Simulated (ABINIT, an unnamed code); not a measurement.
# Quasiparticle gap of Cu2O (Cuprite) in ABINIT, part 2 of 3

Wanted: ground state, empty states, screening and self-energy for Cu2O (Cuprite).

ABINIT 10.8.3; LDA and many-body steps on it, plane waves. Known limits of the many-body steps: not at the basis limit; d shell near the gap, gap tends to lie low; coarse k mesh.

So far. Step 2 (Ground state): The gap is direct, at Γ.

The database entry behind the starting cell differs from later determinations by our own check (0.1 to 0.3 % short, probably kX units), so it need not match the best structure at ambient conditions.

### Step 3. Bands along the symmetry lines

Level of this step: DFT, LDA, plane waves, norm-conserving pseudopotentials (ABINIT).

Levels along a band path, at the cheap level, show where the edges lie and whether the meshes to come will hold them.

Input file run.abi:

```
acell 3*1.0 Angstrom
rprim 
  4.260000000000 0.000000000000 0.000000000000
  0.000000000000 4.260000000000 0.000000000000
  0.000000000000 0.000000000000 4.260000000000
ntypat 2
znucl 29 8
natom 6
typat 1 1 1 1 2 2
xred 
  0.250000000000 0.250000000000 0.250000000000
  0.250000000000 0.750000000000 0.750000000000
  0.750000000000 0.750000000000 0.250000000000
  0.750000000000 0.250000000000 0.750000000000
  0.000000000000 0.000000000000 0.000000000000
  0.500000000000 0.500000000000 0.500000000000
pp_dirpath "pseudos"
pseudos "Cu.upf, O.upf"
ecut 38
iscf -2
irdden 1
kptopt 0
nkpt 50
kpt 
  0.00000000 0.00000000 0.00000000
  0.00000000 0.06250000 0.00000000
  0.00000000 0.12500000 0.00000000
  0.00000000 0.18750000 0.00000000
  0.00000000 0.25000000 0.00000000
  0.00000000 0.31250000 0.00000000
  0.00000000 0.37500000 0.00000000
  0.00000000 0.43750000 0.00000000
  0.00000000 0.50000000 0.00000000
  0.06250000 0.50000000 0.00000000
  0.12500000 0.50000000 0.00000000
  0.18750000 0.50000000 0.00000000
  0.25000000 0.50000000 0.00000000
  0.31250000 0.50000000 0.00000000
  0.37500000 0.50000000 0.00000000
  0.43750000 0.50000000 0.00000000
  0.50000000 0.50000000 0.00000000
  0.43750000 0.43750000 0.00000000
  0.37500000 0.37500000 0.00000000
  0.31250000 0.31250000 0.00000000
  0.25000000 0.25000000 0.00000000
  0.18750000 0.18750000 0.00000000
  0.12500000 0.12500000 0.00000000
  0.06250000 0.06250000 0.00000000
  0.00000000 0.00000000 0.00000000
  0.06250000 0.06250000 0.06250000
  0.12500000 0.12500000 0.12500000
  0.18750000 0.18750000 0.18750000
  0.25000000 0.25000000 0.25000000
  0.31250000 0.31250000 0.31250000
  0.37500000 0.37500000 0.37500000
  0.43750000 0.43750000 0.43750000
  0.50000000 0.50000000 0.50000000
  0.43750000 0.50000000 0.43750000
  0.37500000 0.50000000 0.37500000
  0.31250000 0.50000000 0.31250000
  0.25000000 0.50000000 0.25000000
  0.18750000 0.50000000 0.18750000
  0.12500000 0.50000000 0.12500000
  0.06250000 0.50000000 0.06250000
  0.00000000 0.50000000 0.00000000
  0.50000000 0.50000000 0.50000000
  0.50000000 0.50000000 0.43750000
  0.50000000 0.50000000 0.37500000
  0.50000000 0.50000000 0.31250000
  0.50000000 0.50000000 0.25000000
  0.50000000 0.50000000 0.18750000
  0.50000000 0.50000000 0.12500000
  0.50000000 0.50000000 0.06250000
  0.50000000 0.50000000 0.00000000
istwfk *1
nband 51
nbdbuf 2
tolwfr 1e-08
nstep 40
prtwf 0
prtvol 0
indata_prefix "in"
outdata_prefix "out"
tmpdata_prefix "tmp"
```

On the command line:

```bash
$ OMP_NUM_THREADS=1 mpirun -n 4 abinit run.abi > log
```

Numbers of over 12 decimals in the logs are rounded to 6 here.

What it wrote:

```text
.Version 10.8.3 of ABINIT. v10.8.2 released Aug 2026.

 Symmetries : space group Pn -3 m (#224); Bravais cP (primitive cubic)
[... echo of the input left out ...]
== DATASET  1 ==================================================================
-   mpi_nproc: 4, omp_nthreads: 1 (-1 if OMP is not activated)

--- !DatasetInfo
iteration_state: {dtset: 1, }
dimensions: {natom: 6, nkpt: 50, mband: 51, nsppol: 1, nspinor: 1, nspden: 1, mpw: 5904, }
cutoff_energies: {ecut:  38.0, pawecutdg:  -1.0, }
electrons: {nelect:   8.80000000E+01, charge:   0.00000000E+00, occopt:   1.00000000E+00, tsmear:   1.00000000E-02, }

 Real(R)+Recip(G) space primitive vectors, cartesian coordinates (Bohr,Bohr^-1):
 R(1)=  8.0502333  0.0000000  0.0000000  G(1)=  0.1242200  0.0000000  0.0000000
 R(2)=  0.0000000  8.0502333  0.0000000  G(2)=  0.0000000  0.1242200  0.0000000
 R(3)=  0.0000000  0.0000000  8.0502333  G(3)=  0.0000000  0.0000000  0.1242200
 Unit cell volume ucvol=  5.2170548E+02 bohr^3
 Angles (23,13,12)=  9.00000000E+01  9.00000000E+01  9.00000000E+01 degrees

 getcut: wavevector=  0.0000  0.0000  0.0000  ngfft=  48  48  48
         ecut(hartree)=     38.000   => boxcut(ratio)=   2.14870

--- Pseudopotential description ------------------------------------------------
- Cu Generated using ONCVPSP code by D. R. Hamann
- 29.00000  19.00000  180309                  znucl, zion, pspdat
12 -1012 2 -1 1456                            pspcod,pspxc,lmax,lloc,mmax
     nproj     2     2     2
  pspatm : epsatm=   21.75811831
         --- l  ekb(1:nproj) -->
             0    4.991760   -0.405763
             1   -3.530089   -0.777937
             2   -6.934749   -2.529723
 pspatm: atomic psp has been read  and splines computed

- O Generated using ONCVPSP code by D. R. Hamann
-  8.00000   6.00000  201201                  znucl, zion, pspdat
12 -1012 2 -1 926                             pspcod,pspxc,lmax,lloc,mmax
     nproj     2     2     1
  pspatm : epsatm=    6.27558587
         --- l  ekb(1:nproj) -->
[...]
2   -1.033686
 pspatm: atomic psp has been read  and splines computed

--------------------------------------------------------------------------------

================================================================================
 prteigrs : about to open file out_EIG
 Non-SCF case, kpt    1 (  0.00000  0.00000  0.00000), residuals and eigenvalues=
  6.51E-09  2.56E-09  4.33E-09  7.87E-09  6.00E-09  9.66E-10  2.11E-09  2.99E-09
  2.18E-09  8.44E-09  1.49E-09  3.27E-09  5.10E-09  2.07E-09  3.83E-09  6.37E-09
  3.50E-09  3.86E-09  1.91E-09  4.53E-09  7.05E-09  2.77E-09  2.33E-09  2.61E-09
[...]
-3.8781E+00 -3.8781E+00 -3.8781E+00 -3.8781E+00 -2.3361E+00 -2.3356E+00
 -2.3356E+00 -2.3356E+00 -2.3256E+00 -2.3256E+00 -2.3253E+00 -2.3253E+00
 -2.3253E+00 -2.3252E+00 -2.3252E+00 -2.3252E+00 -5.2083E-01 -4.9142E-01
[...]
Non-SCF case, kpt   50 (  0.50000  0.50000  0.00000), residuals and eigenvalues=
[...]
1.4374E-01  1.4374E-01  1.5761E-01  1.5761E-01  1.6680E-01  1.6680E-01
  1.8579E-01  1.8579E-01  2.7989E-01  2.7989E-01  3.4990E-01  3.4990E-01
[...]
--- !ResultsGS
iteration_state: {dtset: 1, }
comment   : Summary of ground state results
lattice_vectors:
- [  8.0502333,   0.0000000,   0.0000000, ]
- [  0.0000000,   8.0502333,   0.0000000, ]
- [  0.0000000,   0.0000000,   8.0502333, ]
lattice_lengths: [   8.05023,    8.05023,    8.05023, ]
lattice_angles: [ 90.000,  90.000,  90.000, ] # degrees, (23, 13, 12)
lattice_volume:   5.2170548E+02
convergence: {deltae:  0.000E+00, res2:  0.000E+00, residm:  9.976E-09, diffor:  0.000E+00, }
etotal    :  -7.90766487E+02
entropy   :   0.00000000E+00
fermie    :   2.10374733E-01
cartesian_stress_tensor: null
pressure_GPa: null
xred      :
- [  2.5000E-01,   2.5000E-01,   2.5000E-01, Cu]
- [  2.5000E-01,   7.5000E-01,   7.5000E-01, Cu]
- [  7.5000E-01,   7.5000E-01,   2.5000E-01, Cu]
- [  7.5000E-01,   2.5000E-01,   7.5000E-01, Cu]
- [  0.0000E+00,   0.0000E+00,   0.0000E+00,  O]
- [  5.0000E-01,   5.0000E-01,   5.0000E-01,  O]
cartesian_forces: null
force_length_stats: {min: null, max: null, mean: null, }

 Integrated electronic density in atomic spheres:
 ------------------------------------------------
 Atom  Sphere_radius  Integrated_density
[...]
================================================================================

 ----iterations are completed or convergence reached----

 Mean square residual over all n,k,spin=   50.465E-10; max=  99.763E-10
 reduced coordinates (array xred) for    6 atoms
[...]
cartesian coordinates (angstrom) at end:
    1      1.065000     1.065000     1.065000
    2      1.065000     3.195000     3.195000
    3      3.195000     3.195000     1.065000
    4      3.195000     1.065000     3.195000
    5      0.000000     0.000000     0.000000
    6      2.130000     2.130000     2.130000
 length scales=  1.889726125908  1.889726125908  1.889726125908 bohr
              =  1.000000000000  1.000000000000  1.000000000000 angstroms
 prteigrs : about to open file out_EIG
 Eigenvalues (hartree) for nkpt=  50  k points:
 kpt#   1, nband= 51, wtk=  1.00000, kpt=  0.0000  0.0000  0.0000 (reduced coord)
[...]
kpt#   2, nband= 51, wtk=  1.00000, kpt=  0.0000  0.0625  0.0000 (reduced coord)
[...]
kpt#   3, nband= 51, wtk=  1.00000, kpt=  0.0000  0.1250  0.0000 (reduced coord)
[...]
kpt#  49, nband= 51, wtk=  1.00000, kpt=  0.5000  0.5000  0.0625 (reduced coord)
[...]
0.44552    0.44552    0.53060
 kpt#  50, nband= 51, wtk=  1.00000, kpt=  0.5000  0.5000  0.0000 (reduced coord)
[...]
0.13082    0.13082    0.14150    0.14150    0.14374    0.14374    0.15761    0.15761
   0.16680    0.16680    0.18579    0.18579    0.27989    0.27989    0.34990    0.34990
   0.45645    0.45645    0.51596

== END DATASET(S) ==============================================================
================================================================================

 -outvars: echo values of variables after computation  --------
            nband          51
             nkpt          50
          spgroup         224
 [... the other variables as echoed above ...]

 Calculation completed.
```

This step gave:

```
gap                        : 0.5080 eV
k of the valence top       : 0, 0, 0
k of the conduction bottom : 0, 0, 0
least direct gap           : 0.5080 eV
```

The gap is 0.508 eV, as in the run before at this level.

The electronic bands at the labelled points (eV, zero at the top of the highest filled band):

| point | band 41 | band 42 | band 43 | band 44 | band 45 | band 46 | band 47 | band 48 |
| --- | --- | --- | --- | --- | --- | --- | --- | --- |
| Γ | -1.45 | 0.00 | 0.00 | 0.00 | 0.51 | 1.19 | 1.19 | 7.82 |
| X | -1.17 | -1.17 | -0.42 | -0.42 | 2.23 | 2.23 | 4.21 | 4.21 |
| M | -1.19 | -1.19 | -0.67 | -0.67 | 1.89 | 1.89 | 3.80 | 3.80 |
| Γ | -1.45 | 0.00 | 0.00 | 0.00 | 0.51 | 1.19 | 1.19 | 7.82 |
| R | -1.05 | -0.54 | -0.54 | -0.54 | 2.40 | 2.40 | 2.40 | 4.81 |
| X | -1.17 | -1.17 | -0.42 | -0.42 | 2.23 | 2.23 | 4.21 | 4.21 |
| jump to R | -1.05 | -0.54 | -0.54 | -0.54 | 2.40 | 2.40 | 2.40 | 4.81 |
| M | -1.19 | -1.19 | -0.67 | -0.67 | 1.89 | 1.89 | 3.80 | 3.80 |

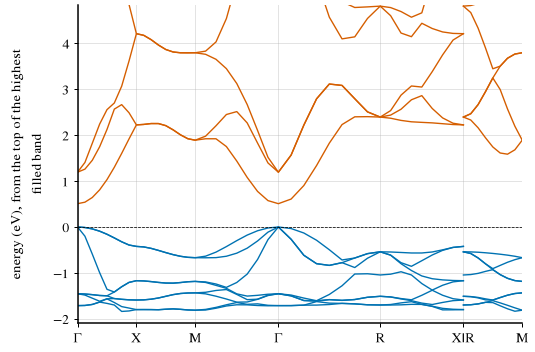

Electronic bands along the path; lines of filled and empty bands in two colours.

### Step 4. Empty states on the mesh, 4×4×4 mesh, 276 bands

The sums over transitions need many empty states on a uniform mesh; this step solves for them.

Input file run.abi:

```
acell 3*1.0 Angstrom
rprim 
  4.260000000000 0.000000000000 0.000000000000
  0.000000000000 4.260000000000 0.000000000000
  0.000000000000 0.000000000000 4.260000000000
ntypat 2
znucl 29 8
natom 6
typat 1 1 1 1 2 2
xred 
  0.250000000000 0.250000000000 0.250000000000
  0.250000000000 0.750000000000 0.750000000000
  0.750000000000 0.750000000000 0.250000000000
  0.750000000000 0.250000000000 0.750000000000
  0.000000000000 0.000000000000 0.000000000000
  0.500000000000 0.500000000000 0.500000000000
pp_dirpath "pseudos"
pseudos "Cu.upf, O.upf"
ecut 38
ngkpt 4 4 4
nshiftk 1
shiftk 0 0 0
kptopt 1
chksymbreak 0
iscf -2
irdden 1
istwfk *1
nband 276
nbdbuf 24
tolwfr 1e-09
nstep 60
prtvol 0
indata_prefix "in"
outdata_prefix "out"
tmpdata_prefix "tmp"
```

What it wrote:

```text
.Version 10.8.3 of ABINIT. v10.8.2 released Aug 2026.

 Symmetries : space group Pn -3 m (#224); Bravais cP (primitive cubic)
[... echo of the input left out ...]
== DATASET  1 ==================================================================
-   mpi_nproc: 4, omp_nthreads: 1 (-1 if OMP is not activated)

--- !DatasetInfo
iteration_state: {dtset: 1, }
dimensions: {natom: 6, nkpt: 10, mband: 276, nsppol: 1, nspinor: 1, nspden: 1, mpw: 5904, }
cutoff_energies: {ecut:  38.0, pawecutdg:  -1.0, }
electrons: {nelect:   8.80000000E+01, charge:   0.00000000E+00, occopt:   1.00000000E+00, tsmear:   1.00000000E-02, }

 Real(R)+Recip(G) space primitive vectors, cartesian coordinates (Bohr,Bohr^-1):
 R(1)=  8.0502333  0.0000000  0.0000000  G(1)=  0.1242200  0.0000000  0.0000000
 R(2)=  0.0000000  8.0502333  0.0000000  G(2)=  0.0000000  0.1242200  0.0000000
 R(3)=  0.0000000  0.0000000  8.0502333  G(3)=  0.0000000  0.0000000  0.1242200
 Unit cell volume ucvol=  5.2170548E+02 bohr^3
 Angles (23,13,12)=  9.00000000E+01  9.00000000E+01  9.00000000E+01 degrees

 getcut: wavevector=  0.0000  0.0000  0.0000  ngfft=  48  48  48
         ecut(hartree)=     38.000   => boxcut(ratio)=   2.14870

--- Pseudopotential description ------------------------------------------------
- Cu Generated using ONCVPSP code by D. R. Hamann
- 29.00000  19.00000  180309                  znucl, zion, pspdat
12 -1012 2 -1 1456                            pspcod,pspxc,lmax,lloc,mmax
     nproj     2     2     2
  pspatm : epsatm=   21.75811831
         --- l  ekb(1:nproj) -->
             0    4.991760   -0.405763
             1   -3.530089   -0.777937
             2   -6.934749   -2.529723
 pspatm: atomic psp has been read  and splines computed

- O Generated using ONCVPSP code by D. R. Hamann
-  8.00000   6.00000  201201                  znucl, zion, pspdat
12 -1012 2 -1 926                             pspcod,pspxc,lmax,lloc,mmax
     nproj     2     2     1
  pspatm : epsatm=    6.27558587
         --- l  ekb(1:nproj) -->
[...]
2   -1.033686
 pspatm: atomic psp has been read  and splines computed

--------------------------------------------------------------------------------

================================================================================
 prteigrs : about to open file out_EIG
 Non-SCF case, kpt    1 (  0.00000  0.00000  0.00000), residuals and eigenvalues=
  2.16E-10  1.43E-10  2.13E-10  2.45E-10  3.61E-10  2.37E-10  2.78E-10  3.89E-10
  3.75E-10  5.74E-10  3.28E-10  3.95E-10  5.49E-10  2.87E-10  3.05E-10  4.43E-10
  4.71E-10  6.85E-10  7.55E-11  1.10E-10  2.48E-10  7.06E-11  1.05E-10  1.19E-10
[...]
1.54E-04  6.30E-04  2.29E-04  5.91E-04
 -3.8781E+00 -3.8781E+00 -3.8781E+00 -3.8781E+00 -2.3361E+00 -2.3356E+00
 -2.3356E+00 -2.3356E+00 -2.3256E+00 -2.3256E+00 -2.3253E+00 -2.3253E+00
 -2.3253E+00 -2.3252E+00 -2.3252E+00 -2.3252E+00 -5.2083E-01 -4.9142E-01
[...]
4.1004E+00  4.1437E+00  4.1784E+00  4.1800E+00  4.1804E+00  4.1852E+00
  4.1856E+00  4.1875E+00  4.2150E+00  4.2186E+00  4.2226E+00  4.2275E+00
 prteigrs : prtvol=0 or 1, do not print more k-points.

--- !ResultsGS
iteration_state: {dtset: 1, }
comment   : Summary of ground state results
lattice_vectors:
- [  8.0502333,   0.0000000,   0.0000000, ]
- [  0.0000000,   8.0502333,   0.0000000, ]
- [  0.0000000,   0.0000000,   8.0502333, ]
lattice_lengths: [   8.05023,    8.05023,    8.05023, ]
lattice_angles: [ 90.000,  90.000,  90.000, ] # degrees, (23, 13, 12)
lattice_volume:   5.2170548E+02
convergence: {deltae:  0.000E+00, res2:  0.000E+00, residm:  9.986E-10, diffor:  0.000E+00, }
etotal    :  -7.90766487E+02
entropy   :   0.00000000E+00
fermie    :   2.10374733E-01
cartesian_stress_tensor: null
pressure_GPa: null
xred      :
- [  2.5000E-01,   2.5000E-01,   2.5000E-01, Cu]
- [  2.5000E-01,   7.5000E-01,   7.5000E-01, Cu]
- [  7.5000E-01,   7.5000E-01,   2.5000E-01, Cu]
- [  7.5000E-01,   2.5000E-01,   7.5000E-01, Cu]
- [  0.0000E+00,   0.0000E+00,   0.0000E+00,  O]
- [  5.0000E-01,   5.0000E-01,   5.0000E-01,  O]
cartesian_forces: null
force_length_stats: {min: null, max: null, mean: null, }

 Integrated electronic density in atomic spheres:
 ------------------------------------------------
 Atom  Sphere_radius  Integrated_density
[...]
================================================================================

 ----iterations are completed or convergence reached----

 Mean square residual over all n,k,spin=   35.212E-11; max=  99.860E-11
 reduced coordinates (array xred) for    6 atoms
[...]
0.000000000000      0.000000000000      0.000000000000
       0.500000000000      0.500000000000      0.500000000000

 cartesian coordinates (angstrom) at end:
    1      1.065000     1.065000     1.065000
    2      1.065000     3.195000     3.195000
[...]
6      2.130000     2.130000     2.130000
 length scales=  1.889726125908  1.889726125908  1.889726125908 bohr
              =  1.000000000000  1.000000000000  1.000000000000 angstroms
 prteigrs : about to open file out_EIG
 Eigenvalues (hartree) for nkpt=  10  k points:
 kpt#   1, nband=276, wtk=  0.01563, kpt=  0.0000  0.0000  0.0000 (reduced coord)
[...]
4.06125    4.06125    4.06125    4.07980    4.07980    4.07980    4.10036    4.10036
   4.10036    4.14367    4.17839    4.17996    4.18038    4.18519    4.18562    4.18752
   4.21497    4.21855    4.22255    4.22755
 prteigrs : prtvol=0 or 1, do not print more k-points.

== END DATASET(S) ==============================================================
================================================================================

 -outvars: echo values of variables after computation  --------
            nband         276
             nkpt          10
          spgroup         224
 [... the other variables as echoed above ...]

 Calculation completed.
```

This step gave:

```yaml
gap: 0.5080 eV
k_of_the_valence_top: 0, 0, 0
k_of_the_conduction_bottom: 0, 0, 0
least_direct_gap: 0.5080 eV
k_points_computed: 10
lowest_point_of_the_top_converged_band_above_the_valence_top: 102.2843 eV
```

On this mesh the gap is 0.508 eV.

### Step 5. Screening, 4×4×4 mesh, 252 bands, screening to 174.2 eV

The RPA dielectric matrix is built and inverted for each q.

This step: RPA screening on LDA, plane waves, norm-conserving pseudopotentials.

Edit run.abi of step 4 so:

```diff
@@ -24,10 +24,11 @@
 chksymbreak 0
-iscf -2
-irdden 1
 istwfk *1
-nband 276
-nbdbuf 24
-tolwfr 1e-09
-nstep 60
-prtvol 0
+occopt 1
+irdwfk 1
+optdriver 3
+nband 252
+ecuteps 6.4
+inclvkb 2
+awtr 1
+symchi 1
 indata_prefix "in"
```

What it wrote:

```text
.Version 10.8.3 of ABINIT. v10.8.2 released Aug 2026.

 Symmetries : space group Pn -3 m (#224); Bravais cP (primitive cubic)
[... echo of the input left out ...]
== DATASET  1 ==================================================================
-   mpi_nproc: 4, omp_nthreads: 1 (-1 if OMP is not activated)

--- !DatasetInfo
iteration_state: {dtset: 1, }
dimensions: {natom: 6, nkpt: 10, mband: 252, nsppol: 1, nspinor: 1, nspden: 1, mpw: 5904, }
cutoff_energies: {ecut:  38.0, pawecutdg:  -1.0, }
electrons: {nelect:   8.80000000E+01, charge:   0.00000000E+00, occopt:   1.00000000E+00, tsmear:   1.00000000E-02, }

 SCREENING: Calculation of the susceptibility and dielectric matrices

 Based on a program developped by R.W. Godby, V. Olevano, G. Onida, and L. Reining.
 Incorporated in ABINIT by V. Olevano, G.-M. Rignanese, and M. Torrent.
.Using double precision arithmetic ; gwpc =  8

[... cell and pseudopotentials left out ...]
--------------------------------------------------------------------------------

 ==== K-mesh for the wavefunctions ====
 Number of points in the irreducible wedge :    10
[... list of points left out ...]
 Together with 48 symmetry operations and time-reversal symmetry
 yields    64 points in the full Brillouin Zone.

 ==== Q-mesh for the screening function ====
 Number of points in the irreducible wedge :    10
[... list of points left out ...]
 Together with 48 symmetry operations and time-reversal symmetry
 yields    64 points in the full Brillouin Zone.

 setmesh: FFT mesh size selected  =    32x   32x   32
          total number of points  =        32768

 vcoul_init : cutoff-mode = AUXILIARY_FUNCTION
 q-points for optical limit:   1
     1)      0.000010    0.000020    0.000030

- screening: taking advantage of time-reversal symmetry
- Maximum band index for partially occupied states nbvw = 44
- Remaining bands to be divided among processors   nbcw = 208
- Number of bands treated by each node ~52

 Number of electrons calculated from density =   88.0000; Expected =   88.0000
 average of density, n =  0.168678
 r_s =    1.1228
 omega_plasma =   39.6172 [eV]

 calculating chi0 at frequencies [eV] :
  1    0.000000E+00    0.000000E+00
  2    0.000000E+00    3.961724E+01

--------------------------------------------------------------------------------
  q-point number  1        q = ( 0.000000, 0.000000, 0.000000) [r.l.u.]
--------------------------------------------------------------------------------
[... chi0 elements left out ...]
 For q-point:  0.000010 0.000020 0.000030
  dielectric constant =  11.3937
  dielectric constant without local fields =  12.1007

  Average fulfillment of the sum rule on Im[epsilon] for q-point    1 :     48.50  [%]
[... wings left out ...]
  q-point number  2        q = ( 0.250000, 0.000000, 0.000000) [r.l.u.]
--------------------------------------------------------------------------------
[... chi0 elements left out ...]
  Average fulfillment of the sum rule on Im[epsilon] for q-point    2 :     56.08  [%]

 [... 8 further q-points ...]
```

Numbers from this step:

```yaml
eps_infinity_with_local_fields_on_this_mesh_along_the_program_s_q_direction: 11.39
the_same_without_local_fields: 12.10
plasma_frequency: 39.62 eV
plane_waves_in_the_screening_matrix: 437
```

Local fields lower ε∞ by 6 %.

(Part 2 of 3 ends here.)

[Paths, hosts, dates, memory and timing lines, banners, echoed tables and standing remarks are left out of the program output.]

[Logs are printed without paths, hosts, clocks, repeated set-up lines and the standing remarks that a program may print on its own settings, such as how far it seeks lower states.]

[Runs of the session that timed out or met a known fault of the program may be left out.]

[Hosts, paths, dates, database ids (printed as entryN), source tags and the programs' standing remarks are cut or masked in the printed files.]

[G0W0 gaps are taken among the corrected bands and points alone; a level outside them can change the order at an edge.]

[Where the unnamed code stands beside ABINIT at settings called matched, ABINIT's density can come from a denser mesh and the files from another edition; pairs whose starting gaps differed by over 0.03 eV were left out, so agreement reads better than it is.]
